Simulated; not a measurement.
**NH₃+ (doublet): one geometry, many settings at distance N1–H2 = 1.396 Å**

What do other methods and options give for NH₃+ (doublet) at this geometry, and how long do they take?

Program: an electronic-structure code, Gaussian basis. Level of theory: the settings change from run to run. These are calculated values, not measurements.

14 further runs of the same task are left out: 8 that didn't finish, 6 set aside as unsound or not needed.

## (1) The geometry

The geometry derives from a PBE0/def2-TZVP stationary point (not a proven minimum). One bond is set to the value named and the two fragments are kept rigid.

4 atoms, charge 1, spin multiplicity 2.

Atoms are counted from 1 here; the program's logs count them from 0.

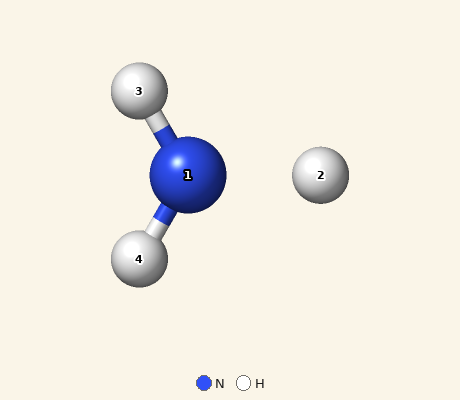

The geometry (nitrogen blue, hydrogen white); atoms are numbered from 1 in the order of the file.

## (2) BCCD(T)/6-31G

in.yaml reads:

```yaml
crystal:
  periodic: [false, false, false]
  atoms:
    - {symbol: N, position_ang: [-0.022008, -0.000296, 0.000002]}
    - {symbol: H, position_ang: [1.373866, 0.018454, -0.000094]}
    - {symbol: H, position_ang: [-0.545930, 0.879651, -0.002760]}
    - {symbol: H, position_ang: [-0.522106, -0.893996, 0.002834]}
basis:
  gaussian: {orbitals: 6-31G}
total_charge: 1
magnetization: {spin_polarized: true, initial_magnetization: 1}
hamiltonian: {xc: {name: PBE}}
correlation: {method: bccd_t, electrons: valence}
```

Run with:

```bash
dft run in.yaml --threads 1 --pin off --events-out ev --progress --plain --max-ram 2393MiB
```

Output (excerpt; [...] marks lines left out):

```text
Functional definition: PBE
  name "PBE"
  cite "Perdew, Burke & Ernzerhof, Phys. Rev. Lett. 77, 3865 (1996) doi:10.1103/PhysRevLett.77.3865"
  parent pbe
[...]
228 factors; integrals over basis functions are off by at most 2.9e-4 eV
[...]
mean field -1525.27084577 eV, -56.0526697162 hartree, gradient 3.2e-6 eV, S^2 0.755226; 0 other end points of the search recorded, 0 dependent functions left out
1 core orbitals not correlated: weight in the atoms' cores, before any rotation towards them, 1.000 or more for the frozen orbitals, at most 0.000 for the correlated occupied ones
reference -1518.17890803 eV, -55.7920458113 hartree; 4, 3 occupied and 10, 11 virtual orbitals, 228 factors
second order -2.67540728 eV of doubles, -0.08355502 eV of singles
cycle   1  -3.02350874 eV  change   -2.7e-1 eV  update   4.1e-2
[...]
cycle  10  -3.21701024 eV  change   -1.9e-6 eV  update   6.3e-6
perturbative correction -0.03670387 eV, -0.0013488425 hartree
Total energy: -1521.43262214 eV, -55.9116175996 hartree
```

Wall time 0.63 s (1 thread of Arm Neoverse V1, shared host).

From the report: ⟨S²⟩ of the determinant 0.755 (pure doublet: 0.75); correlation -3.2537 eV; largest double amplitude 0.09.

## (3) HF/STO-3G

Edit in.yaml of step 2 so:

```diff
@@ -8,6 +8,6 @@
 basis:
-  gaussian: {orbitals: 6-31G}
+  gaussian: {orbitals: STO-3G}
 total_charge: 1
 magnetization: {spin_polarized: true, initial_magnetization: 1}
-hamiltonian: {xc: {name: PBE}}
-correlation: {method: bccd_t, electrons: valence}
+hamiltonian: {xc: hf}
+output: {forces: true, orbitals: {seedname: orbitals}}
```

The command is unchanged.

Output (excerpt; [...] marks lines left out):

```text
Functional definition: HF
  name "HF"
  cite "Fock, Z. Phys. 61, 126 (1930) doi:10.1007/BF01340294"
  parent pbe
[...]
100 factors; integrals over basis functions are off by at most 6.4e-6 eV
[...]
mean field -1500.53812105 eV, -55.1437588472 hartree, gradient 8.2e-5 eV, S^2 0.795255; 0 other end points of the search recorded, 0 dependent functions left out
[...]
reference -1500.53812105 eV, -55.1437588472 hartree; 5, 4 occupied and 3, 4 virtual orbitals, 100 factors
Total energy: -1500.53812105 eV, -55.1437588472 hartree
Atom 0 at    -0.022008    -0.000296     0.000002 Å, force     9.053755     0.121610    -0.000622 eV/Å
Atom 1 at     1.373866     0.018454    -0.000094 Å, force    -7.164602    -0.096235     0.000492 eV/Å
Atom 2 at    -0.545930     0.879651    -0.002760 Å, force    -0.965557     1.549246    -0.004861 eV/Å
Atom 3 at    -0.522106    -0.893996     0.002834 Å, force    -0.923596    -1.574621     0.004991 eV/Å
Dipole moment:     0.172699     0.002320    -0.000012 e Å
```

Run time: 0.06 s. Hardware: 1 thread of Arm Neoverse V1, shared host.

From the report: ⟨S²⟩ of the determinant 0.795 (pure doublet: 0.75).

## (4) CCSD on UHF/6-31G

Edit in.yaml of step 3 so:

```diff
@@ -8,6 +8,6 @@
 basis:
-  gaussian: {orbitals: STO-3G}
+  gaussian: {orbitals: 6-31G}
 total_charge: 1
 magnetization: {spin_polarized: true, initial_magnetization: 1}
-hamiltonian: {xc: hf}
-output: {forces: true, orbitals: {seedname: orbitals}}
+correlation: {method: ccsd, electrons: outside_noble_gas}
+scf: {lower_state_search: off}
```

Launched as before.

Output (excerpt; [...] marks lines left out):

```text
Functional definition: HF
  name "HF"
  cite "Fock, Z. Phys. 61, 126 (1930) doi:10.1007/BF01340294"
  parent pbe
[...]
228 factors; integrals over basis functions are off by at most 2.9e-4 eV
[...]
mean field -1518.32608165 eV, -55.7974543423 hartree, gradient 3.0e-6 eV, S^2 0.786848; 0 other end points of the search recorded, 0 dependent functions left out
1 core orbitals not correlated: weight in the atoms' cores, before any rotation towards them, 1.000 or more for the frozen orbitals, at most 0.000 for the correlated occupied ones
reference -1518.32608165 eV, -55.7974543423 hartree; 4, 3 occupied and 10, 11 virtual orbitals, 228 factors
second order -2.55087054 eV of doubles, -0.00000000 eV of singles
cycle   1  -2.85082567 eV  change   -3.0e-1 eV  update   4.6e-2
[...]
cycle  10  -3.08980232 eV  change    2.7e-6 eV  update   5.5e-6
Total energy: -1521.41588397 eV, -55.9110024832 hartree
Checks for a lower state left out: stability, starts, cluster_reference, orbital_swaps, neighbouring_geometries, increment
```

It took 0.21 s on 1 thread of Arm Neoverse V1, shared host.

From the report: ⟨S²⟩ of the determinant 0.787 (pure doublet: 0.75); correlation -3.0898 eV; T1 0.018; largest double amplitude 0.09.

## (5) HF/STO-3G

Edit in.yaml of step 4 so:

```diff
@@ -8,6 +8,7 @@
 basis:
-  gaussian: {orbitals: 6-31G}
+  gaussian: {orbitals: STO-3G, point_charges: [{charge: 1.00, position_ang: [4.327, -0.124, 0.416]}]}
 total_charge: 1
 magnetization: {spin_polarized: true, initial_magnetization: 1}
-correlation: {method: ccsd, electrons: outside_noble_gas}
-scf: {lower_state_search: off}
+hamiltonian: {xc: hf}
+scf: {lower_state_search: light}
+output: {orbitals: {seedname: orbitals}}
```

Launched as before.

Output:

```text
Functional definition: HF
  name "HF"
  cite "Fock, Z. Phys. 61, 126 (1930) doi:10.1007/BF01340294"
  parent pbe
  exchange = exact_x
  correlation = 0
100 factors; integrals over basis functions are off by at most 6.4e-6 eV
mean field evaluation 1: about -1496.3545 eV, gradient 8.1e0 eV
mean field evaluation 2: about -1496.3529 eV, gradient 8.1e0 eV
mean field evaluation 4: about -1496.8619 eV, gradient 1.0e0 eV
mean field evaluation 8: about -1496.9166 eV, gradient 8.5e-3 eV
mean field -1496.91483632 eV, -55.0106055896 hartree, gradient 1.2e-5 eV, S^2 0.814167; 0 other end points of the search recorded, 0 dependent functions left out
reference -1496.91483632 eV, -55.0106055896 hartree; 5, 4 occupied and 3, 4 virtual orbitals, 100 factors
Total energy: -1496.91483632 eV, -55.0106055896 hartree
```

It took 0.06 s on 1 thread of Arm Neoverse V1, shared host.

From the report: ⟨S²⟩ of the determinant 0.814 (pure doublet: 0.75).

## (6) CISDT/6-31G

in.yaml reads:

```yaml
crystal:
  periodic: [false, false, false]
  atoms:
    - {symbol: N, position_ang: [-0.022008, -0.000296, 0.000002]}
    - {symbol: H, position_ang: [1.373866, 0.018454, -0.000094]}
    - {symbol: H, position_ang: [-0.545930, 0.879651, -0.002760]}
    - {symbol: H, position_ang: [-0.522106, -0.893996, 0.002834]}
basis:
  gaussian: {orbitals: 6-31G}
total_charge: 1
magnetization: {spin_polarized: false, initial_magnetization: 1}
correlation: {active_space: {ras: {orbitals: [4, 1, 10], electrons: 9, max_holes: 3, max_particles: 3}, fixed_orbitals: true}}
output: {forces: true}
```

Same command.

Output (excerpt; [...] marks lines left out):

```text
Functional definition: HF
  name "HF"
  cite "Fock, Z. Phys. 61, 126 (1930) doi:10.1007/BF01340294"
  parent pbe
[...]
228 factors; integrals over basis functions are off by at most 2.9e-4 eV
[...]
mean field -1518.19965432 eV, -55.7928082237 hartree, gradient 1.8e-6 eV, S^2 0.750000; 0 other end points of the search recorded, 0 dependent functions left out
reference -1518.19965432 eV, -55.7928082237 hartree; 5, 4 occupied and 10, 11 virtual orbitals, 228 factors
state -1521.37757917 eV, -55.9095948079 hartree
[...]
Total energy: -1521.37757917 eV, -55.9095948079 hartree
Atom 0 at    -0.022008    -0.000296     0.000002 Å, force     4.992544     0.067060    -0.000343 eV/Å
Atom 1 at     1.373866     0.018454    -0.000094 Å, force    -5.207278    -0.069944     0.000358 eV/Å
Atom 2 at    -0.545930     0.879651    -0.002760 Å, force     0.103825     0.265189    -0.000839 eV/Å
Atom 3 at    -0.522106    -0.893996     0.002834 Å, force     0.110910    -0.262305     0.000824 eV/Å
Dipole moment:     0.129736     0.001743    -0.000009 e Å
```

Wall time 0.96 s (1 thread of Arm Neoverse V1, shared host).

From the report: 17,330 determinants.

## (7) HF/def2-SVP

in.yaml reads:

```yaml
crystal:
  periodic: [false, false, false]
  atoms:
    - {symbol: N, position_ang: [-0.022008, -0.000296, 0.000002]}
    - {symbol: H, position_ang: [1.373866, 0.018454, -0.000094]}
    - {symbol: H, position_ang: [-0.545930, 0.879651, -0.002760]}
    - {symbol: H, position_ang: [-0.522106, -0.893996, 0.002834]}
basis:
  gaussian: {orbitals: def2-SVP}
total_charge: 1
magnetization: {spin_polarized: true, initial_magnetization: 1}
hamiltonian: {xc: hf}
accuracy: high
output: {orbitals: {seedname: orbitals}}
```

Same command.

Output:

```text
Functional definition: HF
  name "HF"
  cite "Fock, Z. Phys. 61, 126 (1930) doi:10.1007/BF01340294"
  parent pbe
  exchange = exact_x
  correlation = 0
612 factors; integrals over basis functions are off by at most 3.4e-9 eV
mean field evaluation 1: about -1515.4097 eV, gradient 2.3e1 eV
mean field evaluation 2: about -1515.4095 eV, gradient 2.2e1 eV
mean field evaluation 4: about -1517.7327 eV, gradient 1.4e0 eV
mean field evaluation 8: about -1517.7739 eV, gradient 6.7e-2 eV
mean field evaluation 16: about -1517.7740 eV, gradient 1.8e-8 eV
mean field -1517.77395489 eV, -55.7771640580 hartree, gradient 1.8e-8 eV, S^2 0.784470; 0 other end points of the search recorded, 0 dependent functions left out
reference -1517.77395489 eV, -55.7771640580 hartree; 5, 4 occupied and 24, 25 virtual orbitals, 612 factors
Total energy: -1517.77395489 eV, -55.7771640580 hartree
```

It took 0.15 s on 1 thread of Arm Neoverse V1, shared host.

From the report: ⟨S²⟩ of the determinant 0.784 (pure doublet: 0.75).

## (8) MRCISD+Q(relaxed)(5,3)/def2-SVP

Edit in.yaml of step 7 so:

```diff
@@ -10,5 +10,3 @@
 total_charge: 1
-magnetization: {spin_polarized: true, initial_magnetization: 1}
-hamiltonian: {xc: hf}
-accuracy: high
-output: {orbitals: {seedname: orbitals}}
+magnetization: {spin_polarized: false, initial_magnetization: 1}
+correlation: {method: fic_mrcisd_q_relaxed, electrons: outside_noble_gas, active_space: {window: {electrons: 5, orbitals: 3}, states: [{multiplicity: 2, weights: [1, 1]}], root: 0}}
```

The command is unchanged.

Output (excerpt; [...] marks lines left out):

```text
Functional definition: HF
  name "HF"
  cite "Fock, Z. Phys. 61, 126 (1930) doi:10.1007/BF01340294"
  parent pbe
[...]
526 factors; integrals over basis functions are off by at most 1.7e-7 eV
[...]
mean field -1517.59905567 eV, -55.7707366302 hartree, gradient 2.7e-6 eV, S^2 0.750000; 0 other end points of the search recorded, 0 dependent functions left out
reference -1517.59905567 eV, -55.7707366302 hartree; 5, 4 occupied and 24, 25 virtual orbitals, 526 factors
state -1517.49181959 eV, -55.7667957771 hartree
state -1512.12378989 eV, -55.5695243240 hartree
contracted CI cycle   1: correlation 0.00000000 eV, 0.0000000000 hartree, residual 2.09e1 eV
contracted CI cycle   2: correlation -4.54742157 eV, -0.1671146602 hartree, residual 3.02e0 eV
contracted CI cycle   3: correlation -4.70146694 eV, -0.1727757233 hartree, residual 1.02e0 eV
contracted CI cycle   4: correlation -4.71797012 eV, -0.1733822040 hartree, residual 3.05e-1 eV
[...]
contracted CI cycle   2: correlation -4.40512905 eV, -0.1618855066 hartree, residual 2.90e0 eV
contracted CI cycle   3: correlation -4.52648752 eV, -0.1663453481 hartree, residual 7.35e-1 eV
contracted CI cycle   4: correlation -4.53751582 eV, -0.1667506307 hartree, residual 2.83e-1 eV
contracted CI cycle   5: correlation -4.53955696 eV, -0.1668256413 hartree, residual 1.46e-1 eV
contracted CI cycle   6: correlation -4.54000075 eV, -0.1668419503 hartree, residual 5.58e-2 eV
contracted CI cycle   7: correlation -4.54004509 eV, -0.1668435798 hartree, residual 1.61e-2 eV
contracted CI cycle   8: correlation -4.54004878 eV, -0.1668437154 hartree, residual 4.76e-3 eV
contracted CI cycle   9: correlation -4.54004913 eV, -0.1668437282 hartree, residual 1.34e-3 eV
contracted CI cycle  10: correlation -4.54004916 eV, -0.1668437293 hartree, residual 4.02e-4 eV
state -1512.12378989 eV, -55.5695243240 hartree; corrected -1516.95683249 eV, -55.7471353636 hartree
WARN: 1 active orbitals are nearly empty or full. The corrections depend on them more than the energy does, and are more stable in an active space without them
Total energy: -1522.52340178 eV, -55.9517030120 hartree
```

It took 0.51 s on 1 thread of Arm Neoverse V1, shared host.

From the report: 1 determinant; active occupations (of the averaged states) 2.00, 1.50, 1.50. The report marks this result as in doubt.

## (9) CCSDT(Q)/B on UHF/6-31G

in.yaml reads:

```yaml
crystal:
  periodic: [false, false, false]
  atoms:
    - {symbol: N, position_ang: [-0.022008, -0.000296, 0.000002]}
    - {symbol: H, position_ang: [1.373866, 0.018454, -0.000094]}
    - {symbol: H, position_ang: [-0.545930, 0.879651, -0.002760]}
    - {symbol: H, position_ang: [-0.522106, -0.893996, 0.002834]}
basis:
  gaussian: {orbitals: 6-31G, fitting: {mean_field: def2-universal-jkfit}}
total_charge: 1
magnetization: {spin_polarized: true, initial_magnetization: 1}
correlation: {method: ccsdt_q_b, electrons: valence}
scf: {lower_state_search: off}
```

Same command.

Output (excerpt; [...] marks lines left out):

```text
Functional definition: HF
  name "HF"
  cite "Fock, Z. Phys. 61, 126 (1930) doi:10.1007/BF01340294"
  parent pbe
[...]
131 factors; integrals over basis functions are off by at most 1.2e-1 eV
[...]
mean field -1518.32595791 eV, -55.7974497949 hartree, gradient 2.4e-6 eV, S^2 0.786844; 0 other end points of the search recorded, 0 dependent functions left out
1 core orbitals not correlated: weight in the atoms' cores, before any rotation towards them, 1.000 or more for the frozen orbitals, at most 0.000 for the correlated occupied ones
reference -1518.32595791 eV, -55.7974497949 hartree; 4, 3 occupied and 10, 11 virtual orbitals, 131 factors
second order -2.54994812 eV of doubles, -0.00000000 eV of singles
cycle   1  -2.85063143 eV  change   -3.0e-1 eV  update   4.8e-2
[...]
cycle  14  -3.13103005 eV  change    5.6e-7 eV  update   1.9e-7
perturbative correction -0.00646371 eV, -0.0002375370 hartree
Total energy: -1521.46345168 eV, -55.9127505642 hartree
Checks for a lower state left out: stability, starts, cluster_reference, orbital_swaps, neighbouring_geometries, increment
```

Wall time 2.1 s (1 thread of Arm Neoverse V1, shared host).

From the report: ⟨S²⟩ of the determinant 0.787 (pure doublet: 0.75); correlation -3.1375 eV; T1 0.018; largest double amplitude 0.10.

## (10) MRCISD+Q(relaxed)(7,5)/6-31G

in.yaml reads:

```yaml
crystal:
  periodic: [false, false, false]
  atoms:
    - {symbol: N, position_ang: [-0.022008, -0.000296, 0.000002]}
    - {symbol: H, position_ang: [1.373866, 0.018454, -0.000094]}
    - {symbol: H, position_ang: [-0.545930, 0.879651, -0.002760]}
    - {symbol: H, position_ang: [-0.522106, -0.893996, 0.002834]}
basis:
  gaussian: {orbitals: 6-31G}
total_charge: 1
magnetization: {spin_polarized: false, initial_magnetization: 1}
correlation: {method: fic_mrcisd_q_relaxed, electrons: outside_noble_gas, active_space: {window: {electrons: 7, orbitals: 5}}}
```

Launched as before.

Output (excerpt; [...] marks lines left out):

```text
Functional definition: HF
  name "HF"
  cite "Fock, Z. Phys. 61, 126 (1930) doi:10.1007/BF01340294"
  parent pbe
[...]
228 factors; integrals over basis functions are off by at most 2.9e-4 eV
[...]
mean field -1518.19965432 eV, -55.7928082237 hartree, gradient 1.8e-6 eV, S^2 0.750000; 0 other end points of the search recorded, 0 dependent functions left out
reference -1518.19965432 eV, -55.7928082237 hartree; 5, 4 occupied and 10, 11 virtual orbitals, 228 factors
state -1519.06207881 eV, -55.8245017391 hartree
contracted CI cycle   1: correlation 0.00000000 eV, 0.0000000000 hartree, residual 1.31e1 eV
contracted CI cycle   2: correlation -2.15193888 eV, -0.0790822952 hartree, residual 3.26e0 eV
contracted CI cycle   3: correlation -2.29416234 eV, -0.0843089111 hartree, residual 1.16e0 eV
contracted CI cycle   4: correlation -2.31856903 eV, -0.0852058403 hartree, residual 3.59e-1 eV
contracted CI cycle   5: correlation -2.32073949 eV, -0.0852856034 hartree, residual 7.65e-2 eV
contracted CI cycle   6: correlation -2.32082963 eV, -0.0852889156 hartree, residual 2.33e-2 eV
contracted CI cycle   7: correlation -2.32083774 eV, -0.0852892138 hartree, residual 7.70e-3 eV
contracted CI cycle   8: correlation -2.32083862 eV, -0.0852892461 hartree, residual 2.80e-3 eV
contracted CI cycle   9: correlation -2.32083875 eV, -0.0852892508 hartree, residual 8.28e-4 eV
state -1519.06207881 eV, -55.8245017391 hartree; corrected -1521.46673228 eV, -55.9128711240 hartree
Total energy: -1521.46673228 eV, -55.9128711240 hartree
```

Wall time 0.42 s (1 thread of Arm Neoverse V1, shared host).

From the report: 13 determinants; active occupations 2.00, 2.00, 1.95, 1.00, 0.06.

## (11) All runs side by side

Where basis and cores are those of an earlier FCI/6-31G run (-1521.4636 eV), and the state is the same kind, the miss against it is given. † marks a result that the program doubts.

| level | correlated | functions | energy (eV) | from FCI (meV) | time |
| --- | --- | --- | --- | --- | --- |
| BCCD(T)/6-31G (on PBE orbitals) | valence | 15 | -1521.4326 | 30.9 | 0.63 s |
| HF/STO-3G |  | 8 | -1500.5381 |  | 0.06 s |
| CCSD on UHF/6-31G | outside noble gas | 15 | -1521.4159 | 47.7 | 0.21 s |
| HF/STO-3G (beside a point charge) |  | 8 | -1496.9148 |  | 0.06 s |
| CISDT/6-31G | all | 15 | -1521.3776 |  | 0.96 s |
| HF/def2-SVP |  | 29 | -1517.7740 |  | 0.15 s |
| MRCISD+Q(relaxed)(5,3)/def2-SVP (lowest root of an average) † | outside noble gas | 29 | -1522.5234 |  | 0.51 s |
| CCSDT(Q)/B on UHF/6-31G | valence | 15 | -1521.4635 | 0.1 | 2.1 s |
| MRCISD+Q(relaxed)(7,5)/6-31G | outside noble gas | 15 | -1521.4667 | -3.2 | 0.42 s |

## (12) Summary of results

| quantity | value |
| --- | --- |
| runs | 9 |
| quickest | HF/STO-3G, 0.06 s |
| slowest | CCSDT(Q)/B on UHF/6-31G, 2.1 s |

Total energies in different bases, with other cores or another treatment of relativity can't be set against each other. CCSDT(Q)/B on UHF/6-31G took 36 times as long as HF/STO-3G; the jobs differ in more than the method. Among the correlated runs with a miss given, it spans -3 to +48 meV. Cores frozen from Kohn-Sham orbitals shift the total energy.
